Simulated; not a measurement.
**SiHCl₃O: geometry relaxation**

The run: geometry relaxation of SiHCl₃O. Method and program: RKS PBE0-D4/def2-TZVP.

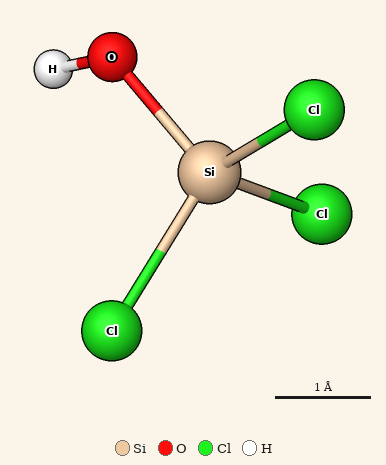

Figure 1. The input geometry (ball-and-stick view, seen at a tilt). Bond lengths as drawn: Cl–Si 2.01 to 2.03 Å, H–O 0.96 Å and O–Si 1.63 Å.

Results in brief:

| quantity | value |
| --- | --- |
| outcome | converged |
| total energy | −47499.5472 eV |
| mean-field energy | −47499.3391 eV |
| dispersion energy | −0.2081 eV |
| SCF solution under orbital rotations | stable |
| largest force (length of the vector) at the end | 0.007 eV/Å |
| dipole moment | 1.65 D |
| hardware | 8 threads of Intel Xeon @ 2.50GHz, 180 GiB of memory available, shared host |
| wall time | 23 s (CPU time 1.8 min) |
| peak memory | 0.58 GiB |

The input:
```yaml
crystal:
  periodic: [false, false, false]
  atoms:
    - {symbol: Si, position_ang: [-0.772954, -0.748642, -0.241619]}
    - {symbol: O, position_ang: [0.541030, 0.186907, -0.468657]}
    - {symbol: Cl, position_ang: [-0.286240, -2.709251, -0.387095]}
    - {symbol: Cl, position_ang: [-1.441559, -0.317757, 1.606164]}
    - {symbol: Cl, position_ang: [-2.189279, -0.336958, -1.629667]}
    - {symbol: H, position_ang: [1.005904, 0.127198, -1.307410]}
basis:
  gaussian: {orbitals: def2-TZVP}
hamiltonian: {xc: pbe0, dispersion: d4}
relax: {f_tol: 0.005, max_steps: 200}
```

Command:
```bash
dft run in.yaml --threads 8 --pin off --events-out ev --progress --plain --max-ram 19148MiB
```

Log:
```
Functional definition: PBE0
  name "PBE0"
  cite "Adamo & Barone, J. Chem. Phys. 110, 6158 (1999) doi:10.1063/1.478522"
  cite "Perdew, Burke & Ernzerhof, Phys. Rev. Lett. 77, 3865 (1996) doi:10.1103/PhysRevLett.77.3865"
  parent pbe
  parameter a = 0.25
  parameter kappa = 0.804
  parameter beta = 0.06672455060314922
  exchange = (1 - a)*pbe_x(kappa = kappa, mu = beta*pi^2/3) + a*exact_x
  correlation = pbe_c(beta = beta)
1267 factors; their error is unknown
mean field evaluation 1: about -47494.8223 eV, gradient 5.3e1 eV
mean field evaluation 2: about -47486.7559 eV, gradient 8.5e1 eV
mean field evaluation 4: about -47499.1750 eV, gradient 2.2e0 eV
mean field evaluation 8: about -47499.1841 eV, gradient 3.7e-2 eV
mean field evaluation 16: about -47499.3337 eV, gradient 2.7e-5 eV
mean field -47499.33369902 eV, -1745.5683172343 hartree, gradient 2.7e-5 eV, S^2 0.000000; 0 other end points of the search recorded, 0 dependent functions left out
the calculation of the forces begins
reference -47499.33372640 eV, -1745.5683182404 hartree; 37, 37 occupied and 148, 148 virtual orbitals, 1267 factors
relax step   1: F+E_penalty+E_count = -47499.54186176 eV  Δ(F+E_penalty+E_count) = +0.000e0 eV  max|allowed force component| = 5.085e-1 eV/Å  Δτ_max = 0.0000 Å  (27 SCF iters, accepted)
these checks for a lower state are left out or cut short: starts, cluster_reference, orbital_swaps, neighbouring_geometries, increment
1267 factors; their error is unknown
mean field -47499.33804405 eV, -1745.5684769113 hartree, gradient 7.8e-6 eV, S^2 0.000000; 0 other end points of the search recorded, 0 dependent functions left out
the calculation of the forces begins
reference -47499.33807142 eV, -1745.5684779169 hartree; 37, 37 occupied and 148, 148 virtual orbitals, 1267 factors
relax step   2: F+E_penalty+E_count = -47499.54613129 eV  Δ(F+E_penalty+E_count) = -4.270e-3 eV  max|allowed force component| = 2.055e-1 eV/Å  Δτ_max = 0.0159 Å  (31 SCF iters, accepted)
these checks for a lower state are left out or cut short: starts, cluster_reference, orbital_swaps, neighbouring_geometries, increment
1267 factors; their error is unknown
mean field -47499.33906172 eV, -1745.5685143099 hartree, gradient 7.7e-6 eV, S^2 0.000000; 0 other end points of the search recorded, 0 dependent functions left out
the calculation of the forces begins
reference -47499.33908909 eV, -1745.5685153156 hartree; 37, 37 occupied and 148, 148 virtual orbitals, 1267 factors
relax step   3: F+E_penalty+E_count = -47499.54720840 eV  Δ(F+E_penalty+E_count) = -1.077e-3 eV  max|allowed force component| = 1.667e-2 eV/Å  Δτ_max = 0.0078 Å  (31 SCF iters, accepted)
these checks for a lower state are left out or cut short: starts, cluster_reference, orbital_swaps, neighbouring_geometries, increment
1267 factors; their error is unknown
mean field evaluation 32: about -47499.1877 eV, gradient 2.2e-1 eV
mean field -47499.33907285 eV, -1745.5685147188 hartree, gradient 8.1e-5 eV, S^2 0.000000; 0 other end points of the search recorded, 0 dependent functions left out
the calculation of the forces begins
reference -47499.33910021 eV, -1745.5685157244 hartree; 37, 37 occupied and 148, 148 virtual orbitals, 1267 factors
relax step   4: F+E_penalty+E_count = -47499.54722072 eV  Δ(F+E_penalty+E_count) = -1.232e-5 eV  max|allowed force component| = 4.438e-3 eV/Å  Δτ_max = 0.0009 Å  (19 SCF iters, accepted)
```

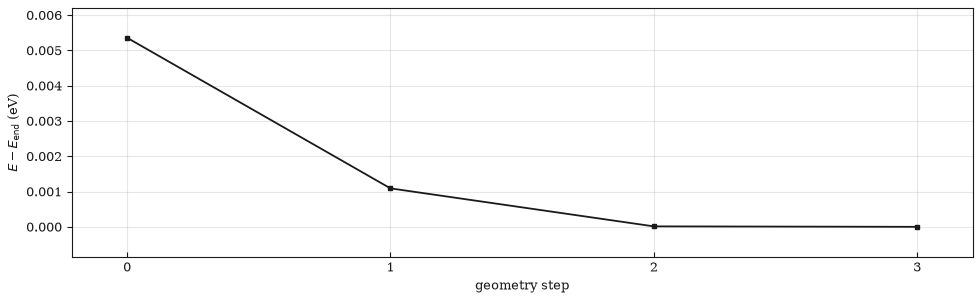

Figure 2. Progress of the relaxation, step by step (the first geometry is step 0 here and step 1 in the log).

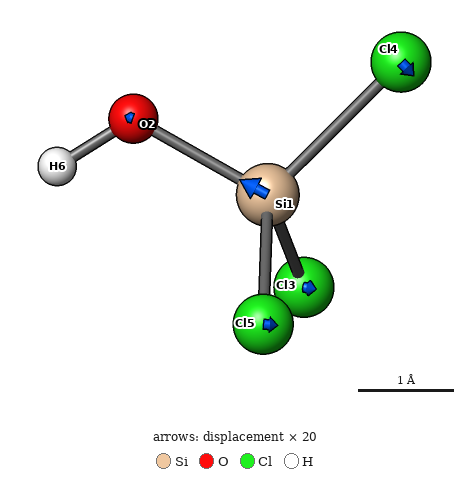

Figure 3. The starting structure with the displacements as blue arrows, magnified 20 times (ball-and-stick view, seen at a tilt). The two geometries are laid on each other by the best rigid fit. Si1 moves most after the best rigid fit: 0.017 Å. By element the largest moves are Si 0.017 Å, Cl 0.010 Å, O 0.005 Å, H 0.002 Å. Among the contacts that change: Si1–O2 1.629 → 1.617 Å, Si1–Cl3 2.025 → 2.031 Å, Si1–Cl4 2.012 → 2.017 Å. Over 3 geometry steps the energy falls by 0.005 eV. Largest force component: 0.51 eV/Å at the start, 0.0044 eV/Å at the end. (Atoms are counted from 1 in the order of the input.)

```
1267 factors; their error is unknown
mean field -47499.33907285 eV, -1745.5685147188 hartree, gradient 8.1e-5 eV, S^2 0.000000; 1 other end points of the search recorded, 0 dependent functions left out
the calculation of the forces begins
reference -47499.33910021 eV, -1745.5685157245 hartree; 37, 37 occupied and 148, 148 virtual orbitals, 1267 factors
Total energy: -47499.54724808 eV, -1745.5761650175 hartree
Atom 0 at    -0.758946    -0.738689    -0.244425 Å, force     0.000207     0.002062     0.003201 eV/Å
Atom 1 at     0.545042     0.189776    -0.470361 Å, force    -0.002803    -0.004254    -0.004438 eV/Å
Atom 2 at    -0.293156    -2.710643    -0.384214 Å, force     0.000209    -0.000425    -0.000202 eV/Å
Atom 3 at    -1.449224    -0.324720     1.604626 Å, force    -0.000159    -0.000187    -0.000066 eV/Å
Atom 4 at    -2.194584    -0.341216    -1.625103 Å, force    -0.000310     0.000022    -0.000273 eV/Å
Atom 5 at     1.007770     0.126988    -1.308807 Å, force     0.002856     0.002783     0.001779 eV/Å
Dipole moment:     0.213101     0.031962    -0.268508 e Å
```

Trajectory as extended XYZ (Å, eV, eV/Å), 4 frames, from step=1 to step=4:
```
6
Properties=species:S:1:pos:R:3:forces:R:3 step=1 energy=-47499.54186
Si   -0.7730   -0.7486   -0.2416    0.5085   0.3478  -0.1138
O     0.5410    0.1869   -0.4687   -0.2429  -0.1835   0.0202
Cl   -0.2862   -2.7093   -0.3871   -0.0304  -0.1084   0.0095
Cl   -1.4416   -0.3178    1.6062   -0.0731  -0.0211   0.0717
Cl   -2.1893   -0.3370   -1.6297   -0.1054  -0.0155  -0.0394
H     1.0059    0.1272   -1.3074   -0.0567  -0.0193   0.0518
6
Properties=species:S:1:pos:R:3:forces:R:3 step=2 energy=-47499.54613
Si   -0.7600   -0.7403   -0.2456    0.1899   0.1366  -0.0308
O     0.5499    0.1931   -0.4710   -0.2055  -0.1461   0.0353
Cl   -0.2976   -2.7129   -0.3823    0.0114   0.0055  -0.0068
Cl   -1.4501   -0.3262    1.6031    0.0037   0.0074   0.0085
Cl   -2.1984   -0.3438   -1.6232    0.0112   0.0055  -0.0066
H     1.0132    0.1317   -1.3093   -0.0107  -0.0089   0.0004
6
Properties=species:S:1:pos:R:3:forces:R:3 step=3 energy=-47499.54721
Si   -0.7588   -0.7387   -0.2445   -0.0167  -0.0061   0.0135
O     0.5447    0.1896   -0.4699    0.0123   0.0051  -0.0098
Cl   -0.2932   -2.7106   -0.3848    0.0003  -0.0009   0.0012
Cl   -1.4486   -0.3241    1.6049   -0.0002  -0.0034  -0.0060
Cl   -2.1942   -0.3415   -1.6255   -0.0013   0.0008   0.0004
H     1.0071    0.1269   -1.3085    0.0056   0.0044   0.0007
6
Properties=species:S:1:pos:R:3:forces:R:3 step=4 energy=-47499.54722
Si   -0.7589   -0.7387   -0.2444    0.0002   0.0021   0.0032
O     0.5450    0.1898   -0.4704   -0.0028  -0.0043  -0.0044
Cl   -0.2932   -2.7106   -0.3842    0.0002  -0.0004  -0.0002
Cl   -1.4492   -0.3247    1.6046   -0.0002  -0.0002  -0.0001
Cl   -2.1946   -0.3412   -1.6251   -0.0003   0.0000  -0.0003
H     1.0078    0.1270   -1.3088    0.0029   0.0028   0.0018
```
